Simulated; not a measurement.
# SiH2 (triplet): correlated methods under varied settings at distance H1–H2 along a hydrogen transfer = 1.316 Å

What do other methods and options give for SiH2 (triplet) at this geometry, and how long do they take?

Method: the settings change from run to run; program: unnamed code, Gaussian basis.

5 further runs of the same task are left out: 1 for a mislabelled method, 3 that didn't finish, 1 set aside as unsound or not needed.

**1. The system**

The geometry derives from fragments relaxed apart (PBE0/def2-TZVP) and kept rigid, so it is no stationary point. A hydrogen atom is moved between rigid fragments.

3 atoms, charge 0, spin multiplicity 3.

Atoms are counted from 1 here; the program's logs count them from 0.

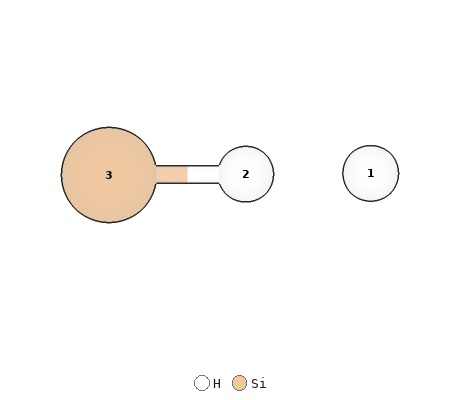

The geometry (hydrogen white, silicon light orange); atoms are numbered from 1 in the order of the file.

**2. CASCI(6,7)/def2-SVP**

in.yaml

```yaml
crystal:
  periodic: [false, false, false]
  atoms:
    - {symbol: H, position_ang: [0.000000, 0.000000, -1.357333]}
    - {symbol: H, position_ang: [0.000000, 0.000000, -0.041333]}
    - {symbol: Si, position_ang: [0.000000, 0.000000, 1.398667]}
basis:
  gaussian: {orbitals: def2-SVP}
magnetization: {spin_polarized: false, initial_magnetization: 2}
correlation: {active_space: {window: {electrons: 6, orbitals: 7}, fixed_orbitals: true}}
output: {forces: true}
```

Run with:

```sh
dft run in.yaml --threads 1 --pin off --events-out ev --progress --plain --max-ram 2393MiB
```

Log:

```text
Functional definition: HF
  name "HF"
  cite "Fock, Z. Phys. 61, 126 (1930) doi:10.1007/BF01340294"
  parent pbe
  exchange = exact_x
  correlation = 0
276 factors; integrals over basis functions are off by at most 1.9e-3 eV
mean field evaluation 1: about -7885.0412 eV, gradient 7.3e0 eV
mean field evaluation 2: about -7885.0415 eV, gradient 7.3e0 eV
mean field evaluation 4: about -7885.9779 eV, gradient 2.0e0 eV
mean field evaluation 8: about -7886.1113 eV, gradient 3.9e-4 eV
mean field evaluation 16: about -7884.3768 eV, gradient 1.3e-2 eV
mean field evaluation 32: about -7883.6957 eV, gradient 9.0e0 eV
mean field -7886.11127395 eV, -289.8092439193 hartree, gradient 2.7e-6 eV, S^2 2.000000; 5 other end points of the search recorded, 0 dependent functions left out
reference -7886.11127395 eV, -289.8092439193 hartree; 9, 7 occupied and 19, 21 virtual orbitals, 276 factors
state -7886.58121073 eV, -289.8265137777 hartree
the calculation of the forces begins
Total energy: -7886.58121073 eV, -289.8265137777 hartree
Atom 0 at     0.000000     0.000000    -1.357333 Å, force    -0.000000    -0.000000    -0.919908 eV/Å
Atom 1 at     0.000000     0.000000    -0.041333 Å, force     0.000000    -0.000000    -1.667626 eV/Å
Atom 2 at     0.000000     0.000000     1.398667 Å, force     0.000000     0.000000     2.587534 eV/Å
Dipole moment:    -0.000000    -0.000000    -0.006622 e Å
```

Wall time 0.21 s (1 thread of Arm Neoverse V2, shared host).

From the report: 300 determinants; active occupations 1.99, 1.96, 1.00, 1.00, 0.03, 0.01, 0.00.

**3. CASCI(6,6)/cc-pVDZ**

in.yaml

```yaml
crystal:
  periodic: [false, false, false]
  atoms:
    - {symbol: H, position_ang: [0.000000, 0.000000, -1.357333]}
    - {symbol: H, position_ang: [0.000000, 0.000000, -0.041333]}
    - {symbol: Si, position_ang: [0.000000, 0.000000, 1.398667]}
basis:
  gaussian: {orbitals: cc-pVDZ, point_charges: [{charge: -1.00, position_ang: [3.272, -0.725, 0.682]}]}
magnetization: {spin_polarized: false, initial_magnetization: 2}
correlation: {active_space: {window: {electrons: 6, orbitals: 6}, fixed_orbitals: true, states: [{multiplicity: 3, weights: [1, 1, 0.5]}, {multiplicity: 5, weights: [1]}], root: 0}}
```

The command is unchanged.

Log:

```text
Functional definition: HF
  name "HF"
  cite "Fock, Z. Phys. 61, 126 (1930) doi:10.1007/BF01340294"
  parent pbe
  exchange = exact_x
  correlation = 0
484 factors; integrals over basis functions are off by at most 2.2e-7 eV
mean field evaluation 1: about -7888.1609 eV, gradient 7.5e0 eV
mean field evaluation 2: about -7888.1614 eV, gradient 7.5e0 eV
mean field evaluation 4: about -7889.1201 eV, gradient 2.0e0 eV
mean field evaluation 8: about -7889.2585 eV, gradient 4.9e-4 eV
mean field evaluation 16: about -7889.2150 eV, gradient 1.1e0 eV
mean field evaluation 32: about -7889.0292 eV, gradient 7.9e-1 eV
mean field -7889.25847989 eV, -289.9249016043 hartree, gradient 1.2e-6 eV, S^2 2.000000; 6 other end points of the search recorded, 0 dependent functions left out
reference -7889.25847989 eV, -289.9249016043 hartree; 9, 7 occupied and 19, 21 virtual orbitals, 484 factors
state -7889.59813151 eV, -289.9373835714 hartree
state -7888.96128966 eV, -289.9139800650 hartree
state -7888.40345651 eV, -289.8934800749 hartree
state -7887.41268341 eV, -289.8570698350 hartree
Total energy: -7889.59813151 eV, -289.9373835714 hartree
```

It took 0.24 s on 1 thread of Arm Neoverse V2, shared host.

From the report: 400 determinants; active occupations (of the averaged states) 1.99, 1.62, 0.94, 0.73, 0.72, 0.01.

**4. CCSD on ROHF/6-31++G****

in.yaml

```yaml
crystal:
  periodic: [false, false, false]
  atoms:
    - {symbol: H, position_ang: [0.000000, 0.000000, -1.357333]}
    - {symbol: H, position_ang: [0.000000, 0.000000, -0.041333]}
    - {symbol: Si, position_ang: [0.000000, 0.000000, 1.398667]}
basis:
  gaussian: {orbitals: "6-31++G**"}
magnetization: {spin_polarized: false, initial_magnetization: 2}
correlation: {method: ccsd, electrons: outside_noble_gas}
scf: {lower_state_search: light}
output: {forces: true}
```

Launched as before.

Log:

```text
Functional definition: HF
  name "HF"
  cite "Fock, Z. Phys. 61, 126 (1930) doi:10.1007/BF01340294"
  parent pbe
  exchange = exact_x
  correlation = 0
304 factors; integrals over basis functions are off by at most 1.8e-3 eV
mean field evaluation 1: about -7887.1046 eV, gradient 7.1e0 eV
mean field evaluation 2: about -7887.1058 eV, gradient 7.1e0 eV
mean field evaluation 4: about -7888.1086 eV, gradient 2.1e0 eV
mean field evaluation 8: about -7888.2599 eV, gradient 4.9e-4 eV
mean field evaluation 16: about -7888.2573 eV, gradient 1.8e-1 eV
mean field evaluation 32: about -7888.2599 eV, gradient 1.1e-4 eV
mean field evaluation 64: about -7886.5186 eV, gradient 4.1e-4 eV
mean field evaluation 96: about -7888.2599 eV, gradient 3.9e-3 eV
mean field -7888.25992644 eV, -289.8882054421 hartree, gradient 7.8e-7 eV, S^2 2.000000; 5 other end points of the search recorded, 0 dependent functions left out
mean field evaluation 128: about -7888.2849 eV, gradient 1.8e0 eV
determinant -7888.25992644 eV, -289.8882054421 hartree, with singles and doubles -7890.82566658 eV, -289.9824946531 hartree
determinant -7886.51857088 eV, -289.8242118055 hartree, with singles and doubles -7890.09223487 eV, -289.9555415350 hartree
5 core orbitals not correlated: weight in the atoms' cores, before any rotation towards them, 1.000 or more for the frozen orbitals, at most 0.000 for the correlated occupied ones
reference -7888.25992644 eV, -289.8882054421 hartree; 4, 2 occupied and 26, 28 virtual orbitals, 304 factors
second order -1.83667428 eV of doubles, -0.08815915 eV of singles
cycle   1  -2.55630611 eV  change   -5.8e-2 eV  update   1.5e-2
cycle   2  -2.56284175 eV  change   -6.5e-3 eV  update   6.0e-3
cycle   3  -2.56678542 eV  change   -3.9e-3 eV  update   2.8e-3
cycle   4  -2.56874728 eV  change   -2.0e-3 eV  update   1.1e-3
cycle   5  -2.56924965 eV  change   -5.0e-4 eV  update   4.8e-4
cycle   6  -2.56941654 eV  change   -1.7e-4 eV  update   1.8e-4
cycle   7  -2.56948228 eV  change   -6.6e-5 eV  update   7.6e-5
cycle   8  -2.56950252 eV  change   -2.0e-5 eV  update   3.1e-5
cycle   9  -2.56950609 eV  change   -3.6e-6 eV  update   1.2e-5
cycle  10  -2.56950978 eV  change   -3.7e-6 eV  update   5.2e-6
cycle  11  -2.56951072 eV  change   -9.5e-7 eV  update   2.2e-6
cycle  12  -2.56951112 eV  change   -3.9e-7 eV  update   8.5e-7
the calculation of the forces begins
Total energy: -7890.82943756 eV, -289.9826332341 hartree
Atom 0 at     0.000000     0.000000    -1.357333 Å, force     0.000000     0.000000    -0.244326 eV/Å
Atom 1 at     0.000000     0.000000    -0.041333 Å, force    -0.000000    -0.000000    -2.287271 eV/Å
Atom 2 at     0.000000     0.000000     1.398667 Å, force     0.000000     0.000000     2.531597 eV/Å
Dipole moment:    -0.000000    -0.000000     0.111103 e Å
```

Wall time 0.97 s (1 thread of Arm Neoverse V2, shared host).

From the report: correlation -2.5695 eV; T1 0.034; largest double amplitude 0.05.

**5. BCCD(T) on UHF/def2-SVP**

in.yaml

```yaml
crystal:
  periodic: [false, false, false]
  atoms:
    - {symbol: H, position_ang: [0.000000, 0.000000, -1.357333]}
    - {symbol: H, position_ang: [0.000000, 0.000000, -0.041333]}
    - {symbol: Si, position_ang: [0.000000, 0.000000, 1.398667]}
basis:
  gaussian: {orbitals: def2-SVP}
magnetization: {spin_polarized: true, initial_magnetization: 2}
correlation: {method: bccd_t, electrons: outside_noble_gas}
```

Same command.

Log:

```text
Functional definition: HF
  name "HF"
  cite "Fock, Z. Phys. 61, 126 (1930) doi:10.1007/BF01340294"
  parent pbe
  exchange = exact_x
  correlation = 0
276 factors; integrals over basis functions are off by at most 1.9e-3 eV
mean field evaluation 1: about -7885.1109 eV, gradient 7.3e0 eV
mean field evaluation 2: about -7885.1112 eV, gradient 7.3e0 eV
mean field evaluation 4: about -7886.1493 eV, gradient 1.9e0 eV
mean field evaluation 8: about -7886.2730 eV, gradient 7.2e-4 eV
mean field evaluation 16: about -7886.2734 eV, gradient 5.7e-2 eV
mean field evaluation 32: about -7886.2729 eV, gradient 8.0e-3 eV
mean field evaluation 64: about -7886.2630 eV, gradient 2.4e-1 eV
mean field evaluation 96: about -7884.3448 eV, gradient 8.7e0 eV
mean field evaluation 128: about -7883.4875 eV, gradient 1.1e-4 eV
mean field evaluation 160: about -7886.2730 eV, gradient 3.6e-2 eV
mean field evaluation 192: about -7883.4869 eV, gradient 1.3e-1 eV
mean field evaluation 224: about -7884.8230 eV, gradient 2.7e-2 eV
mean field evaluation 256: about -7883.4803 eV, gradient 4.1e-1 eV
mean field -7886.27345494 eV, -289.8152039608 hartree, gradient 2.5e-6 eV, S^2 2.046958; 13 other end points of the search recorded, 0 dependent functions left out
determinant -7886.27345494 eV, -289.8152039608 hartree, with singles and doubles -7888.86022410 eV, -289.9102659743 hartree
determinant -7885.72055193 eV, -289.7948851500 hartree, with singles and doubles -7888.01779914 eV, -289.8793074280 hartree
determinant -7884.82284720 eV, -289.7618951096 hartree, with singles and doubles -7887.76919843 eV, -289.8701715205 hartree
determinant -7884.63403615 eV, -289.7549564315 hartree, with singles and doubles -7888.23855408 eV, -289.8874200224 hartree
determinant -7884.50759920 eV, -289.7503099594 hartree, with singles and doubles -7888.09320409 eV, -289.8820785088 hartree
determinant -7883.48754287 eV, -289.7128235808 hartree, with singles and doubles -7886.28711433 eV, -289.8157059343 hartree
5 core orbitals not correlated: weight in the atoms' cores, before any rotation towards them, 1.000 or more for the frozen orbitals, at most 0.000 for the correlated occupied ones
reference -7886.27345494 eV, -289.8152039608 hartree; 4, 2 occupied and 19, 21 virtual orbitals, 276 factors
second order -1.88517075 eV of doubles, -0.00000000 eV of singles
cycle   1  -2.59233268 eV  change   -5.6e-3 eV  update   7.4e-3
cycle   2  -2.58776557 eV  change    4.6e-3 eV  update   4.6e-3
cycle   3  -2.58678076 eV  change    9.8e-4 eV  update   3.5e-3
cycle   4  -2.58835707 eV  change   -1.6e-3 eV  update   2.3e-3
cycle   5  -2.58817959 eV  change    1.8e-4 eV  update   1.3e-3
cycle   6  -2.58814579 eV  change    3.4e-5 eV  update   7.9e-4
cycle   7  -2.58830740 eV  change   -1.6e-4 eV  update   5.4e-4
cycle   8  -2.58816626 eV  change    1.4e-4 eV  update   3.8e-4
cycle   9  -2.58805099 eV  change    1.2e-4 eV  update   2.5e-4
cycle  10  -2.58808324 eV  change   -3.2e-5 eV  update   1.4e-4
cycle  11  -2.58813874 eV  change   -5.6e-5 eV  update   6.4e-5
cycle  12  -2.58814299 eV  change   -4.2e-6 eV  update   2.7e-5
cycle  13  -2.58813936 eV  change    3.6e-6 eV  update   1.0e-5
cycle  14  -2.58814061 eV  change   -1.3e-6 eV  update   3.7e-6
perturbative correction -0.05662689 eV, -0.0020809997 hartree
Total energy: -7888.91822244 eV, -289.9123973737 hartree
```

It took 0.85 s on 1 thread of Arm Neoverse V2, shared host.

From the report: ⟨S²⟩ of the determinant 2.047 (pure triplet: 2.00); correlation -2.6448 eV; largest double amplitude 0.07.

**6. BCCD on ROHF/STO-3G**

in.yaml

```yaml
crystal:
  periodic: [false, false, false]
  atoms:
    - {symbol: H, position_ang: [0.000000, 0.000000, -1.357333]}
    - {symbol: H, position_ang: [0.000000, 0.000000, -0.041333]}
    - {symbol: Si, position_ang: [0.000000, 0.000000, 1.398667]}
basis:
  gaussian: {orbitals: STO-3G, point_charges: [{charge: -0.50, position_ang: [4.363, -0.233, -0.119]}]}
magnetization: {spin_polarized: false, initial_magnetization: 2}
hamiltonian: {pseudopotentials: {relativity: scalar}}
correlation: {method: bccd, electrons: valence, diis_vectors: 2}
scf: {omitted_lower_state_checks: [cluster_reference]}
output: {forces: true}
```

Same command.

Log:

```text
Functional definition: HF
  name "HF"
  cite "Fock, Z. Phys. 61, 126 (1930) doi:10.1007/BF01340294"
  parent pbe
  exchange = exact_x
  correlation = 0
these checks for a lower state are left out or cut short: cluster_reference
115 factors; integrals over basis functions are off by at most 3.4e-5 eV
mean field evaluation 1: about -7807.6078 eV, gradient 6.8e0 eV
mean field evaluation 2: about -7807.6359 eV, gradient 6.7e0 eV
mean field evaluation 4: about -7808.8715 eV, gradient 2.0e0 eV
mean field evaluation 8: about -7808.9721 eV, gradient 2.6e-3 eV
mean field evaluation 16: about -7808.9715 eV, gradient 6.1e-2 eV
mean field evaluation 32: about -7808.9237 eV, gradient 5.3e-2 eV
mean field -7808.97207405 eV, -286.9744306100 hartree, gradient 2.9e-6 eV, S^2 2.000000; 5 other end points of the search recorded, 0 dependent functions left out
5 core orbitals not correlated: weight in the atoms' cores, before any rotation towards them, 1.000 or more for the frozen orbitals, at most 0.000 for the correlated occupied ones
reference -7808.97207405 eV, -286.9744306100 hartree; 4, 2 occupied and 2, 4 virtual orbitals, 115 factors
second order -0.55017593 eV of doubles, -0.04422437 eV of singles
cycle   1  -0.84047034 eV  change   -2.4e-1 eV  update   5.2e-2
cycle   2  -1.00014389 eV  change   -1.6e-1 eV  update   2.6e-2
cycle   3  -1.00278442 eV  change   -2.6e-3 eV  update   7.8e-3
cycle   4  -1.00765040 eV  change   -4.9e-3 eV  update   3.3e-3
cycle   5  -1.00967369 eV  change   -2.0e-3 eV  update   1.3e-3
cycle   6  -1.00940174 eV  change    2.7e-4 eV  update   3.5e-4
cycle   7  -1.00924222 eV  change    1.6e-4 eV  update   1.7e-4
cycle   8  -1.00924237 eV  change   -1.5e-7 eV  update   1.2e-4
cycle   9  -1.00930710 eV  change   -6.5e-5 eV  update   1.0e-4
cycle  10  -1.00935982 eV  change   -5.3e-5 eV  update   7.6e-5
cycle  11  -1.00932449 eV  change    3.5e-5 eV  update   3.6e-5
cycle  12  -1.00929931 eV  change    2.5e-5 eV  update   1.6e-5
cycle  13  -1.00929800 eV  change    1.3e-6 eV  update   7.9e-6
cycle  14  -1.00930224 eV  change   -4.2e-6 eV  update   4.7e-6
cycle  15  -1.00930540 eV  change   -3.2e-6 eV  update   3.5e-6
cycle  16  -1.00930529 eV  change    1.1e-7 eV  update   2.8e-6
cycle  17  -1.00930387 eV  change    1.4e-6 eV  update   2.4e-6
cycle  18  -1.00930352 eV  change    3.4e-7 eV  update   1.8e-6
cycle  19  -1.00930440 eV  change   -8.8e-7 eV  update   1.3e-6
cycle  20  -1.00930492 eV  change   -5.2e-7 eV  update   7.6e-7
cycle  21  -1.00930490 eV  change    1.6e-8 eV  update   5.3e-7
cycle  22  -1.00930452 eV  change    3.8e-7 eV  update   3.5e-7
cycle  23  -1.00930439 eV  change    1.3e-7 eV  update   2.5e-7
cycle  24  -1.00930447 eV  change   -7.8e-8 eV  update   1.9e-7
cycle  25  -1.00930453 eV  change   -6.5e-8 eV  update   1.4e-7
cycle  26  -1.00930465 eV  change   -1.2e-7 eV  update   1.1e-7
cycle  27  -1.00930462 eV  change    2.7e-8 eV  update   8.2e-8
cycle  28  -1.00930456 eV  change    6.3e-8 eV  update   6.6e-8
cycle  29  -1.00930454 eV  change    2.1e-8 eV  update   4.1e-8
cycle  30  -1.00930454 eV  change    3.5e-9 eV  update   3.2e-8
cycle  31  -1.00930452 eV  change    1.2e-8 eV  update   2.5e-8
the calculation of the forces begins
Total energy: -7809.98137857 eV, -287.0115218671 hartree
Relativity: scalar
Atom 0 at     0.000000     0.000000    -1.357333 Å, force    -0.013829     0.000738    -0.478130 eV/Å
Atom 1 at     0.000000     0.000000    -0.041333 Å, force    -0.033252     0.001776    -2.260019 eV/Å
Atom 2 at     0.000000     0.000000     1.398667 Å, force     0.076038    -0.004061     2.708366 eV/Å
Dipole moment:     0.030503    -0.001629     0.103517 e Å
Checks for a lower state left out: cluster_reference
```

Wall time 0.21 s (1 thread of Arm Neoverse V2, shared host).

From the report: correlation -1.0093 eV; largest double amplitude 0.08.

**7. FCI/6-31G***

in.yaml

```yaml
crystal:
  periodic: [false, false, false]
  atoms:
    - {symbol: H, position_ang: [0.000000, 0.000000, -1.357333]}
    - {symbol: H, position_ang: [0.000000, 0.000000, -0.041333]}
    - {symbol: Si, position_ang: [0.000000, 0.000000, 1.398667]}
basis:
  gaussian: {orbitals: "6-31G*"}
magnetization: {spin_polarized: false, initial_magnetization: 2}
correlation: {method: fci, electrons: outside_noble_gas}
```

Launched as before.

Log:

```text
Functional definition: HF
  name "HF"
  cite "Fock, Z. Phys. 61, 126 (1930) doi:10.1007/BF01340294"
  parent pbe
  exchange = exact_x
  correlation = 0
361 factors; integrals over basis functions are off by at most 8.5e-8 eV
mean field evaluation 1: about -7887.1204 eV, gradient 6.9e0 eV
mean field evaluation 2: about -7887.1236 eV, gradient 6.9e0 eV
mean field evaluation 4: about -7888.0536 eV, gradient 2.0e0 eV
mean field evaluation 8: about -7888.1613 eV, gradient 2.4e-4 eV
mean field evaluation 16: about -7886.3934 eV, gradient 3.6e-2 eV
mean field evaluation 32: about -7886.6805 eV, gradient 1.6e0 eV
mean field -7888.16125190 eV, -289.8845792195 hartree, gradient 2.7e-6 eV, S^2 2.000000; 5 other end points of the search recorded, 0 dependent functions left out
mean field evaluation 64: about -7888.3027 eV, gradient 4.3e-2 eV
determinant -7888.16125190 eV, -289.8845792195 hartree, with singles and doubles -7890.41137616 eV, -289.9672697611 hartree
determinant -7886.39341862 eV, -289.8196125448 hartree, with singles and doubles -7889.75590099 eV, -289.9431814927 hartree
5 core orbitals not correlated: weight in the atoms' cores, before any rotation towards them, 1.000 or more for the frozen orbitals, at most 0.000 for the correlated occupied ones
reference -7888.16125190 eV, -289.8845792195 hartree; 4, 2 occupied and 14, 16 virtual orbitals, 361 factors
state -7890.47109436 eV, -289.9694643644 hartree
Total energy: -7890.47109436 eV, -289.9694643644 hartree
```

Wall time 1 s (1 thread of Arm Neoverse V2, shared host).

From the report: 166,400 determinants, symmetry B1.

[end of part 1 of 2]
